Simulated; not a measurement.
# InAs (F-43m): bands and screening cutoff converge together, part 2 of 2

Wanted: the G0W0 gap of InAs (F-43m) over a grid of bands and cutoffs.

G0W0 on r2SCAN, plane waves, PAW; PAW set soft_1. Known limits of the many-body steps: not at the basis limit; screening runs away on this mesh; no spin-orbit coupling; coarse k mesh.

So far. Step 8 (407 empty bands, screening to 220 eV): The G0W0 gap on the mesh is 0.432 eV.

The database entry behind the starting cell differs from later determinations by our own check (about 0.4 % short), so it need not match the best structure at ambient conditions.

## 9. 124 empty bands, screening to 300 eV

input.yaml reads:

```yaml
crystal:
  lattice:
    - [0.0, 3.018, 3.018]
    - [3.018, 0.0, 3.018]
    - [3.018, 3.018, 0.0]
  atoms:
    - { symbol: In, position: [0.0, 0.0, 0.0] }
    - { symbol: As, position: [0.25, 0.25, 0.25] }
kpoints:
  mp_grid: { grid: [4, 4, 4] }
hamiltonian:
  xc: r2scan
  pseudopotentials: { kind: paw, paw: { folder: soft_1 } }
scf:
  occupations: { method: fixed }
gw:
  n_empty_bands: 124
  ecut_chi: 300
  qp_bands: [v2, c2]
  qp_kpoints: band_edges
  screening: { model: contour_deformation }
```

Started as:

```
$ dft run input.yaml --threads 3 --pin off --max-ram 92160MiB --backend cuda --events-out ev --progress --plain --runs-dir out --devices 1 --max-vram 13GiB
```

Numbers of over 12 decimals in the logs are rounded to 6 here.

Log:

```text
GPUs: using 1 of 1 available (devices: 1).
[...]
GPU FFT provider: cuFFT
GPU libraries: cuBLAS 13.8.2, cuFFT 12.4.0, cuSOLVER 12.3.4
Crystal: 2 atoms, lattice volume = 54.978 Å³
Basis set: ecut = 500 eV, 1411 PW (Γ), exchange–correlation on 128×128×128 points (64 copies of the dense FFT grid, shifted against one another)
Bands: 18, of which v1, the nominal top of the filled ones, is band 14 counted from 1 (13 counted from 0)
[...]
1    16     12.5524    -7.3626    -4.3805   -11.7590  0.7562    12.5682    12.5682  root
[...]
6    13      5.1384   -15.4171     2.0645   -13.0879  0.7325     4.8708     4.8736  root
     6    14      5.1384   -15.4171     2.0645   -13.0879  0.7325     4.8708     4.8736  root
     6    15      9.3504    -6.3392    -3.6853    -9.8686  0.7816     9.1951     9.1945  root
     6    16      9.8953    -7.8771    -3.8641   -11.7409  0.7736     9.8950     9.8950  root
[key lines of the parts left out:]
SCF converged after 7 iterations
Free energy (F): -10477.107576 eV
Fermi energy:    7.557064 eV
```

The job ended after 11 s (1 × NVIDIA H100 80GB HBM3 (shared by 6 runs) with 3 threads of AMD EPYC 7R13 (Zen 3), shared host; peak memory 1.8 GiB; 14 s of CPU time).

The G0W0 gap on the mesh is 0.526 eV.

## 10. 648 empty bands, screening to 300 eV

Changes to input.yaml since step 9:

```diff
@@ -16,3 +16,3 @@
 gw:
-  n_empty_bands: 124
+  n_empty_bands: 648
   ecut_chi: 300
```

Log:

```text
GPUs: using 1 of 1 available (devices: 1).
[...]
GPU FFT provider: cuFFT
GPU libraries: cuBLAS 13.8.2, cuFFT 12.4.0, cuSOLVER 12.3.4
Crystal: 2 atoms, lattice volume = 54.978 Å³
Basis set: ecut = 500 eV, 1411 PW (Γ), exchange–correlation on 128×128×128 points (64 copies of the dense FFT grid, shifted against one another)
Bands: 18, of which v1, the nominal top of the filled ones, is band 14 counted from 1 (13 counted from 0)
[...]
1    16     12.5524    -7.3626    -4.5406   -11.7590  0.7555    12.4089    12.4082  root
[...]
6    13      5.1384   -15.4171     1.8903   -13.0879  0.7327     4.6910     4.6995  root
     6    14      5.1384   -15.4171     1.8903   -13.0879  0.7327     4.6910     4.6995  root
     6    15      9.3504    -6.3392    -3.8074    -9.8686  0.7816     9.0744     9.0724  root
     6    16      9.8953    -7.8771    -4.0511   -11.7409  0.7735     9.7089     9.7080  root
[key lines of the parts left out:]
SCF converged after 7 iterations
Free energy (F): -10477.107576 eV
Fermi energy:    7.557064 eV
```

It took 15 s on 1 × NVIDIA H100 80GB HBM3 (shared by 6 runs) with 3 threads; peak memory 2 GiB.

The G0W0 gap on the mesh is 0.424 eV.

## 11. The grid

Start r2SCAN, 4×4×4 mesh. Times are wall times on 1 × NVIDIA H100 80GB HBM3 (shared by 6 runs) with 3 threads of AMD EPYC 7R13 (Zen 3), shared host, good to a factor of about two.

```
cutoff (eV)  plane waves at q = 0  bands summed  gap (eV)  Σc valence (eV)  Σc conduction (eV)   time
         50                    59            58     0.521             1.75               -3.34  9.3 s
         50                    59           243     0.491             1.53               -3.59   12 s
        100                   137           138     0.517             1.36               -3.74  8.3 s
        100                   137           662     0.475             1.24               -3.90   17 s
        150                   259            58     0.538             1.68               -3.39  8.4 s
        150                   259           243     0.473             1.21               -3.92   11 s
        220                   411           421     0.432             1.14               -4.05   11 s
        300                   645           138     0.526             1.33               -3.76   11 s
        300                   645           662     0.424             1.10               -4.09   15 s
```

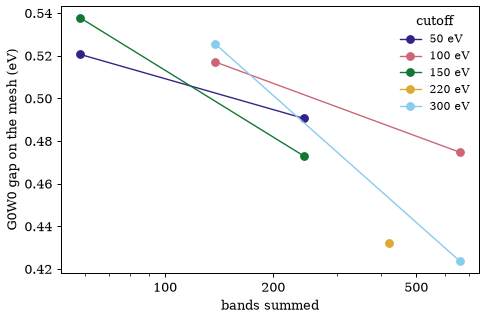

The gap against bands, one line for each screening cutoff.

## 12. What came out

| Item | Value |
| --- | --- |
| 58 bands, 50 eV | 0.521 eV |
| 243 bands, 50 eV | 0.491 eV |
| 138 bands, 100 eV | 0.517 eV |
| 662 bands, 100 eV | 0.475 eV |
| 58 bands, 150 eV | 0.538 eV |
| 243 bands, 150 eV | 0.473 eV |
| 421 bands, 220 eV | 0.432 eV |
| 138 bands, 300 eV | 0.526 eV |
| 662 bands, 300 eV | 0.424 eV |
| estimated limit along the diagonal | 0.41 eV |
| mesh and start | 4×4×4, r2SCAN |

What this shows: At 50 eV, going from 58 to 243 bands moves the gap by −0.03 eV. At 100 eV, going from 138 to 662 bands moves the gap by −0.04 eV. At 150 eV, going from 58 to 243 bands moves the gap by −0.06 eV. At 300 eV, going from 138 to 662 bands moves the gap by −0.10 eV. At 58 bands, raising the cutoff from 50 to 150 eV moves it by +0.02 eV. At 243 bands, raising the cutoff from 50 to 150 eV moves it by −0.02 eV. At 138 bands, raising the cutoff from 100 to 300 eV moves it by +0.01 eV. At 662 bands, raising the cutoff from 100 to 300 eV moves it by −0.05 eV. Along the diagonal, where both rise together, the two highest rungs point to 0.41 eV. Gaps are over the mesh's points; an edge off the mesh would be missed. A low cutoff hides what high bands add, so a band series at one cutoff can look settled before the gap is. The 4×4×4 mesh is coarse for this cell (its supercell is 17 Å along the shortest edge). The RPA ε∞ on it, from the r2SCAN start, is 607.37; such meshes misread the long-range screening, most where the gap is narrow. On this mesh the RPA ε∞ passes 90, more than nearly any semiconductor shows; a coarse mesh does this where one point with a narrow direct gap carries much weight. The screening is then too strong, and the G0W0 gap should not be taken as the material's. The many-body steps are scalar-relativistic: spin-orbit coupling is not in them.

[Paths, hosts, dates, memory and timing lines, banners, echoed tables and standing remarks are left out of the program output.]

[Logs are printed without paths, hosts, clocks, repeated set-up lines and the standing remarks that a program may print on its own settings, such as how far it seeks lower states.]

[Runs of the session that timed out or met a known fault of the program may be left out.]

[Cells called generated may have been cut or substituted from an entry of the Crystallography Open Database or the Materials Project.]

[Hosts, paths, dates, database ids (printed as entryN), source tags and the programs' standing remarks are cut or masked in the printed files.]
